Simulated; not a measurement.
# SiP2H (doublet): correlated methods under varied settings

Aim: run SiP2H (doublet) at one geometry under a spread of methods and options, and see what each costs and gives.

Computed with an electronic-structure code, Gaussian basis. Level: the settings change from run to run.

13 further runs of the same task are left out: 4 that didn't finish, 9 set aside as unsound or not needed.

## (1) The geometry

The geometry is a PBE0/def2-TZVP stationary point (not a proven minimum).

4 atoms, charge 0, spin multiplicity 2.

Atoms are counted from 1 here; the program's logs count them from 0.

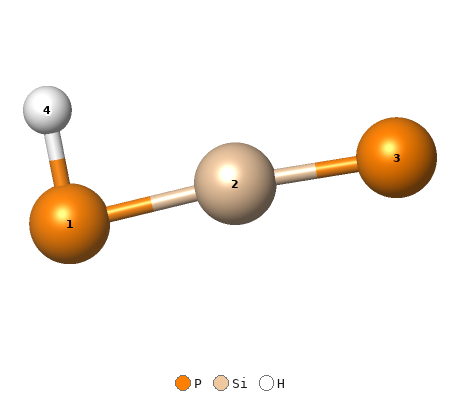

The structure; phosphorus orange, silicon light orange, hydrogen white; atoms are numbered from 1 in the order of the file.

As a file:

```xyz
4
HP2Si
P     0.0000   -0.4106    1.5463
Si    0.0000   -0.2862   -0.5493
P     0.0000   -0.3217   -2.5613
H     0.0000    1.0184    1.5643
```

## (2) CCSD on ROHF/cc-pVDZ

in.yaml

```yaml
crystal:
  periodic: [false, false, false]
  atoms:
    - {symbol: P, position_ang: [-0.000006, -0.410564, 1.546288]}
    - {symbol: Si, position_ang: [0.000029, -0.286152, -0.549294]}
    - {symbol: P, position_ang: [-0.000008, -0.321661, -2.561269]}
    - {symbol: H, position_ang: [-0.000015, 1.018377, 1.564274]}
basis:
  gaussian: {orbitals: cc-pVDZ}
magnetization: {spin_polarized: false, initial_magnetization: 1}
correlation: {method: ccsd, electrons: outside_noble_gas}
accuracy: high
```

Command:

```sh
> dft run in.yaml --threads 1 --pin off --events-out ev --progress --plain --max-ram 2393MiB
```

Log:

```text
Functional definition: HF
  name "HF"
  cite "Fock, Z. Phys. 61, 126 (1930) doi:10.1007/BF01340294"
  parent pbe
  exchange = exact_x
  correlation = 0
1222 factors; integrals over basis functions are off by at most 3.6e-9 eV
mean field evaluation 1: about -26418.5397 eV, gradient 1.3e1 eV
mean field evaluation 2: about -26418.5702 eV, gradient 1.3e1 eV
mean field evaluation 4: about -26419.6031 eV, gradient 2.7e0 eV
mean field evaluation 8: about -26419.8837 eV, gradient 1.1e0 eV
mean field evaluation 16: about -26419.9233 eV, gradient 5.0e-4 eV
mean field evaluation 32: about -26419.9159 eV, gradient 3.6e-1 eV
mean field evaluation 64: about -26419.5405 eV, gradient 1.0e0 eV
mean field evaluation 96: about -26415.5332 eV, gradient 2.2e1 eV
mean field evaluation 128: about -26417.1552 eV, gradient 2.0e0 eV
mean field evaluation 160: about -26414.8966 eV, gradient 1.2e-1 eV
mean field evaluation 192: about -26415.2162 eV, gradient 8.0e-3 eV
mean field evaluation 224: about -26417.7756 eV, gradient 6.6e0 eV
mean field evaluation 256: about -26416.3677 eV, gradient 1.7e-1 eV
mean field -26419.92327246 eV, -970.9142721959 hartree, gradient 3.3e-8 eV, S^2 0.750000; 9 other end points of the search recorded, 0 dependent functions left out
mean field evaluation 288: about -26420.2361 eV, gradient 7.6e-1 eV
mean field evaluation 320: about -26420.3530 eV, gradient 6.5e-7 eV
mean field evaluation 352: about -26419.8413 eV, gradient 7.1e-1 eV
mean field evaluation 384: about -26420.1210 eV, gradient 1.4e0 eV
mean field evaluation 416: about -26420.3517 eV, gradient 1.7e-1 eV
determinant -26419.92327246 eV, -970.9142721959 hartree, with singles and doubles -26429.26722339 eV, -971.2576560589 hartree
determinant -26419.54054834 eV, -970.9002073437 hartree, with singles and doubles -26429.25462281 eV, -971.2571929960 hartree
determinant -26419.54044179 eV, -970.9002034282 hartree, with singles and doubles -26429.25919568 eV, -971.2573610459 hartree
determinant -26419.43311616 eV, -970.8962592839 hartree, with singles and doubles -26428.45519908 eV, -971.2278147159 hartree
determinant -26419.92327246 eV, -970.9142721959 hartree, with singles and doubles -26429.29132023 eV, -971.2585416014 hartree
determinant -26419.54054834 eV, -970.9002073437 hartree, with singles and doubles -26429.26929601 eV, -971.2577322262 hartree
determinant -26419.54044179 eV, -970.9002034282 hartree, with singles and doubles -26429.27174897 eV, -971.2578223708 hartree
unrestricted determinant -26420.35300017 eV, -970.9300643978 hartree, S^2 1.3553
15 core orbitals not correlated: weight in the atoms' cores, before any rotation towards them, 1.000 or more for the frozen orbitals, at most 0.000 for the correlated occupied ones
reference -26419.92327246 eV, -970.9142721959 hartree; 8, 7 occupied and 36, 37 virtual orbitals, 1222 factors
second order -8.14965787 eV of doubles, -0.06511498 eV of singles
cycle   1  -9.36804645 eV  change    1.3e-6 eV  update   1.6e-6
cycle   2  -9.36804592 eV  change    5.3e-7 eV  update   1.0e-6
cycle   3  -9.36804605 eV  change   -1.2e-7 eV  update   5.3e-7
cycle   4  -9.36804611 eV  change   -6.3e-8 eV  update   1.7e-7
cycle   5  -9.36804622 eV  change   -1.1e-7 eV  update   9.5e-8
cycle   6  -9.36804621 eV  change    5.2e-9 eV  update   5.7e-8
cycle   7  -9.36804631 eV  change   -9.9e-8 eV  update   1.3e-7
cycle   8  -9.36804629 eV  change    1.7e-8 eV  update   4.8e-8
cycle   9  -9.36804629 eV  change   -2.2e-9 eV  update   2.5e-8
cycle  10  -9.36804628 eV  change    1.5e-8 eV  update   1.7e-8
cycle  11  -9.36804627 eV  change    1.2e-8 eV  update   1.1e-8
cycle  12  -9.36804626 eV  change    1.1e-8 eV  update   6.6e-9
cycle  13  -9.36804625 eV  change    5.9e-9 eV  update   3.2e-9
cycle  14  -9.36804625 eV  change    3.1e-9 eV  update   1.7e-9
cycle  15  -9.36804625 eV  change    1.4e-9 eV  update  9.9e-10
Total energy: -26429.29131871 eV, -971.2585415455 hartree
```

Wall time 29 s (1 thread of Arm Neoverse V1, shared host).

From the report: correlation -9.3680 eV; T1 0.062; largest double amplitude 0.12.

## (3) BCCD on UHF/cc-pVDZ

in.yaml, as its differences from that of step 2:

```diff
@@ -8,5 +8,4 @@
 basis:
-  gaussian: {orbitals: cc-pVDZ}
-magnetization: {spin_polarized: false, initial_magnetization: 1}
-correlation: {method: ccsd, electrons: outside_noble_gas}
-accuracy: high
+  gaussian: {orbitals: cc-pVDZ, point_charges: [{charge: -0.50, position_ang: [3.938, 0.478, -0.499]}]}
+magnetization: {spin_polarized: true, initial_magnetization: 1}
+correlation: {method: bccd, electrons: valence}
```

Launched as before.

Log:

```text
Functional definition: HF
  name "HF"
  cite "Fock, Z. Phys. 61, 126 (1930) doi:10.1007/BF01340294"
  parent pbe
  exchange = exact_x
  correlation = 0
614 factors; integrals over basis functions are off by at most 1.3e-3 eV
mean field evaluation 1: about -26418.5519 eV, gradient 1.1e1 eV
mean field evaluation 2: about -26418.5807 eV, gradient 1.1e1 eV
mean field evaluation 4: about -26420.0409 eV, gradient 2.5e0 eV
mean field evaluation 8: about -26420.3332 eV, gradient 4.9e-1 eV
mean field evaluation 16: about -26420.4149 eV, gradient 5.9e-5 eV
mean field evaluation 32: about -26419.6484 eV, gradient 3.8e-2 eV
mean field evaluation 64: about -26420.4089 eV, gradient 2.2e-1 eV
mean field evaluation 96: about -26420.3787 eV, gradient 7.3e-1 eV
mean field evaluation 128: about -26414.7533 eV, gradient 1.5e1 eV
mean field evaluation 160: about -26419.5466 eV, gradient 2.9e-1 eV
mean field evaluation 192: about -26417.7926 eV, gradient 3.6e-2 eV
mean field evaluation 224: about -26419.5538 eV, gradient 4.6e-3 eV
mean field evaluation 256: about -26419.5538 eV, gradient 8.3e-4 eV
mean field evaluation 288: about -26416.0266 eV, gradient 4.5e0 eV
mean field evaluation 320: about -26416.7833 eV, gradient 8.2e0 eV
mean field evaluation 352: about -26417.6456 eV, gradient 1.2e0 eV
mean field evaluation 384: about -26419.0725 eV, gradient 1.9e0 eV
mean field evaluation 416: about -26419.5162 eV, gradient 5.8e-1 eV
mean field evaluation 448: about -26413.8350 eV, gradient 1.1e1 eV
mean field evaluation 480: about -26419.4661 eV, gradient 8.0e-1 eV
mean field evaluation 512: about -26419.6121 eV, gradient 1.1e0 eV
mean field -26420.41490426 eV, -970.9323393310 hartree, gradient 4.0e-6 eV, S^2 1.339856; 18 other end points of the search recorded, 0 dependent functions left out
determinant -26420.41490426 eV, -970.9323393310 hartree, with singles and doubles -26429.36546622 eV, -971.2612664161 hartree
determinant -26419.64877923 eV, -970.9041847555 hartree, with singles and doubles -26428.99024217 eV, -971.2474771869 hartree
determinant -26419.64536142 eV, -970.9040591536 hartree, with singles and doubles -26429.09914721 eV, -971.2514793731 hartree
determinant -26419.55384733 eV, -970.9006960726 hartree, with singles and doubles -26428.48139857 eV, -971.2287775295 hartree
determinant -26417.79263273 eV, -970.8359726300 hartree, with singles and doubles -26427.53127133 eV, -971.1938609974 hartree
determinant -26417.62093882 eV, -970.8296629950 hartree, with singles and doubles -26426.04773048 eV, -971.1393418766 hartree
determinant -26417.44614744 eV, -970.8232395303 hartree, with singles and doubles -26425.68019293 eV, -971.1258351206 hartree
determinant -26416.99059523 eV, -970.8064982954 hartree, with singles and doubles -26425.41528642 eV, -971.1160999862 hartree
determinant -26420.41490426 eV, -970.9323393310 hartree, with singles and doubles -26429.37682364 eV, -971.2616837938 hartree
determinant -26419.64877923 eV, -970.9041847555 hartree, with singles and doubles -26429.14712125 eV, -971.2532423867 hartree
determinant -26419.64536142 eV, -970.9040591536 hartree, with singles and doubles -26429.20179440 eV, -971.2552515879 hartree
15 core orbitals not correlated: weight in the atoms' cores, before any rotation towards them, 1.000 or more for the frozen orbitals, at most 0.000 for the correlated occupied ones
reference -26420.41490426 eV, -970.9323393310 hartree; 8, 7 occupied and 36, 37 virtual orbitals, 614 factors
second order -7.48011965 eV of doubles, -0.00000000 eV of singles
cycle   1  -8.91821159 eV  change    4.4e-2 eV  update   3.9e-2
cycle   2  -8.94327183 eV  change   -2.5e-2 eV  update   1.6e-2
cycle   3  -8.92602256 eV  change    1.7e-2 eV  update   1.2e-2
cycle   4  -8.91933005 eV  change    6.7e-3 eV  update   7.8e-3
cycle   5  -8.92050041 eV  change   -1.2e-3 eV  update   4.1e-3
cycle   6  -8.92104137 eV  change   -5.4e-4 eV  update   1.9e-3
cycle   7  -8.92130910 eV  change   -2.7e-4 eV  update   8.9e-4
cycle   8  -8.92152392 eV  change   -2.1e-4 eV  update   5.0e-4
cycle   9  -8.92161399 eV  change   -9.0e-5 eV  update   3.3e-4
cycle  10  -8.92166282 eV  change   -4.9e-5 eV  update   2.3e-4
cycle  11  -8.92178058 eV  change   -1.2e-4 eV  update   1.6e-4
cycle  12  -8.92171623 eV  change    6.4e-5 eV  update   1.1e-4
cycle  13  -8.92172375 eV  change   -7.5e-6 eV  update   6.3e-5
cycle  14  -8.92171786 eV  change    5.9e-6 eV  update   3.0e-5
cycle  15  -8.92173333 eV  change   -1.5e-5 eV  update   1.5e-5
WARN: the results are in doubt because among natural orbitals full CI differs from the method by -0.090 eV
Total energy: -26429.33663759 eV, -971.2602069835 hartree
In doubt: among natural orbitals full CI differs from the method by -0.090 eV
```

Wall time 34 s (1 thread of Arm Neoverse V1, shared host).

From the report: ⟨S²⟩ of the determinant 1.340 (pure doublet: 0.75); correlation -8.9217 eV; largest double amplitude 0.10. The determinant is far from a pure spin state, so its energy mixes those of several spin states (harmless only where they are near-degenerate, as at dissociation). Mind the lines of doubt at the end of the log.

## (4) CCSD(T) on UHF/6-31G

in.yaml, as its differences from that of step 3:

```diff
@@ -8,4 +8,5 @@
 basis:
-  gaussian: {orbitals: cc-pVDZ, point_charges: [{charge: -0.50, position_ang: [3.938, 0.478, -0.499]}]}
+  gaussian: {orbitals: 6-31G}
 magnetization: {spin_polarized: true, initial_magnetization: 1}
-correlation: {method: bccd, electrons: valence}
+correlation: {method: ccsd_t, electrons: outside_noble_gas}
+output: {forces: true}
```

The command is unchanged.

Log:

```text
Functional definition: HF
  name "HF"
  cite "Fock, Z. Phys. 61, 126 (1930) doi:10.1007/BF01340294"
  parent pbe
  exchange = exact_x
  correlation = 0
452 factors; integrals over basis functions are off by at most 2.5e-4 eV
mean field evaluation 1: about -26414.4093 eV, gradient 1.1e1 eV
mean field evaluation 2: about -26414.4149 eV, gradient 1.1e1 eV
mean field evaluation 4: about -26415.9314 eV, gradient 2.3e0 eV
mean field evaluation 8: about -26416.3184 eV, gradient 7.5e-1 eV
mean field evaluation 16: about -26416.4737 eV, gradient 2.0e-6 eV
mean field evaluation 32: about -26414.3840 eV, gradient 5.2e0 eV
mean field evaluation 64: about -26414.4238 eV, gradient 1.1e1 eV
mean field evaluation 96: about -26415.0827 eV, gradient 1.2e-1 eV
mean field evaluation 128: about -26415.0655 eV, gradient 2.7e-1 eV
mean field evaluation 160: about -26412.1318 eV, gradient 8.5e0 eV
mean field evaluation 192: about -26413.2946 eV, gradient 1.4e-1 eV
mean field evaluation 224: about -26413.6198 eV, gradient 5.9e0 eV
mean field evaluation 256: about -26413.2899 eV, gradient 2.9e-1 eV
mean field evaluation 288: about -26413.4143 eV, gradient 2.3e0 eV
mean field evaluation 320: about -26414.2067 eV, gradient 1.8e0 eV
mean field evaluation 352: about -26412.8489 eV, gradient 5.2e-1 eV
mean field evaluation 384: about -26412.8958 eV, gradient 3.4e-2 eV
mean field evaluation 416: about -26412.4469 eV, gradient 1.0e1 eV
mean field evaluation 448: about -26413.2936 eV, gradient 1.4e-1 eV
mean field evaluation 480: about -26413.2938 eV, gradient 2.9e-4 eV
mean field -26416.47371581 eV, -970.7875033269 hartree, gradient 2.3e-6 eV, S^2 1.562520; 13 other end points of the search recorded, 0 dependent functions left out
determinant -26416.47371581 eV, -970.7875033269 hartree, with singles and doubles -26421.08763577 eV, -970.9570617581 hartree
determinant -26415.64537056 eV, -970.7570622006 hartree, with singles and doubles -26420.87928578 eV, -970.9494050373 hartree
determinant -26415.60806354 eV, -970.7556911930 hartree, with singles and doubles -26421.01341495 eV, -970.9543341932 hartree
determinant -26415.08603814 eV, -970.7365071134 hartree, with singles and doubles -26419.78923513 eV, -970.9093464146 hartree
determinant -26414.31697949 eV, -970.7082447290 hartree, with singles and doubles -26418.23795830 eV, -970.8523380428 hartree
determinant -26413.60236497 eV, -970.6819831299 hartree, with singles and doubles -26418.61057705 eV, -970.8660315293 hartree
determinant -26413.29375573 eV, -970.6706419494 hartree, with singles and doubles -26418.96545605 eV, -970.8790730920 hartree
determinant -26413.18240308 eV, -970.6665498151 hartree, with singles and doubles -26417.48518189 eV, -970.8246740198 hartree
determinant -26416.47371581 eV, -970.7875033269 hartree, with singles and doubles -26421.10504733 eV, -970.9577016213 hartree
determinant -26415.64537056 eV, -970.7570622006 hartree, with singles and doubles -26421.00624148 eV, -970.9540705733 hartree
determinant -26415.60806354 eV, -970.7556911930 hartree, with singles and doubles -26421.04636180 eV, -970.9555449678 hartree
15 core orbitals not correlated: weight in the atoms' cores, before any rotation towards them, 1.000 or more for the frozen orbitals, at most 0.000 for the correlated occupied ones
reference -26416.47371581 eV, -970.7875033269 hartree; 8, 7 occupied and 18, 19 virtual orbitals, 452 factors
second order -3.30150738 eV of doubles, -0.00000000 eV of singles
cycle   1  -4.63132987 eV  change    1.7e-6 eV  update   1.7e-6
cycle   2  -4.63132668 eV  change    3.2e-6 eV  update   1.2e-6
cycle   3  -4.63132480 eV  change    1.9e-6 eV  update   6.4e-7
perturbative correction -0.16494435 eV, -0.0060615929 hartree
the calculation of the forces begins
Total energy: -26421.26998495 eV, -970.9637629669 hartree
Atom 0 at    -0.000006    -0.410564     1.546288 Å, force    -0.000038    -0.758409     2.345498 eV/Å
Atom 1 at     0.000029    -0.286152    -0.549294 Å, force     0.000094    -0.027300    -0.433483 eV/Å
Atom 2 at    -0.000008    -0.321661    -2.561269 Å, force    -0.000045    -0.078383    -2.373668 eV/Å
Atom 3 at    -0.000015     1.018377     1.564274 Å, force    -0.000011     0.864092     0.461653 eV/Å
Dipole moment:     0.000001     0.143986     0.262089 e Å
```

Run time: 10 s. Hardware: 1 thread of Arm Neoverse V1, shared host.

From the report: ⟨S²⟩ of the determinant 1.563 (pure doublet: 0.75); correlation -4.7963 eV; T1 0.076; largest double amplitude 0.14. The determinant is far from a pure spin state, so its energy mixes those of several spin states (harmless only where they are near-degenerate, as at dissociation).

## (5) MP2 on UHF/cc-pVDZ

in.yaml, as its differences from that of step 4:

```diff
@@ -8,5 +8,6 @@
 basis:
-  gaussian: {orbitals: 6-31G}
+  gaussian: {orbitals: cc-pVDZ}
 magnetization: {spin_polarized: true, initial_magnetization: 1}
-correlation: {method: ccsd_t, electrons: outside_noble_gas}
+correlation: {method: mp2, electrons: outside_noble_gas}
+scf: {lower_state_search: off}
 output: {forces: true}
```

Launched as before.

Log:

```text
Functional definition: HF
  name "HF"
  cite "Fock, Z. Phys. 61, 126 (1930) doi:10.1007/BF01340294"
  parent pbe
  exchange = exact_x
  correlation = 0
these checks for a lower state are left out or cut short: starts, cluster_reference, orbital_swaps, neighbouring_geometries, increment
614 factors; integrals over basis functions are off by at most 1.3e-3 eV
mean field evaluation 1: about -26418.5695 eV, gradient 1.0e1 eV
mean field evaluation 2: about -26418.5988 eV, gradient 1.0e1 eV
mean field evaluation 4: about -26419.9753 eV, gradient 2.5e0 eV
mean field evaluation 8: about -26420.2661 eV, gradient 5.0e-1 eV
mean field evaluation 16: about -26420.3529 eV, gradient 2.5e-5 eV
mean field -26420.35293597 eV, -970.9300620387 hartree, gradient 3.4e-6 eV, S^2 1.355337; 0 other end points of the search recorded, 0 dependent functions left out
15 core orbitals not correlated: weight in the atoms' cores, before any rotation towards them, 1.000 or more for the frozen orbitals, at most 0.000 for the correlated occupied ones
reference -26420.35293597 eV, -970.9300620387 hartree; 8, 7 occupied and 36, 37 virtual orbitals, 614 factors
second order -7.47498765 eV of doubles, -0.00000000 eV of singles
the calculation of the forces begins
Total energy: -26427.82792362 eV, -971.2047627680 hartree
Atom 0 at    -0.000006    -0.410564     1.546288 Å, force     0.000043    -0.039018    -0.174853 eV/Å
Atom 1 at     0.000029    -0.286152    -0.549294 Å, force    -0.000087    -0.274314    -0.298339 eV/Å
Atom 2 at    -0.000008    -0.321661    -2.561269 Å, force     0.000047     0.155888     0.523633 eV/Å
Atom 3 at    -0.000015     1.018377     1.564274 Å, force    -0.000003     0.157443    -0.050441 eV/Å
Dipole moment:     0.000013     0.148248     0.299385 e Å
Checks for a lower state left out: starts, cluster_reference, orbital_swaps, neighbouring_geometries, increment
```

Run time: 2.3 s. Hardware: 1 thread of Arm Neoverse V1, shared host.

From the report: ⟨S²⟩ of the determinant 1.355 (pure doublet: 0.75). The determinant is far from a pure spin state, so its energy mixes those of several spin states (harmless only where they are near-degenerate, as at dissociation).

(Continued in part 2 of 2.)
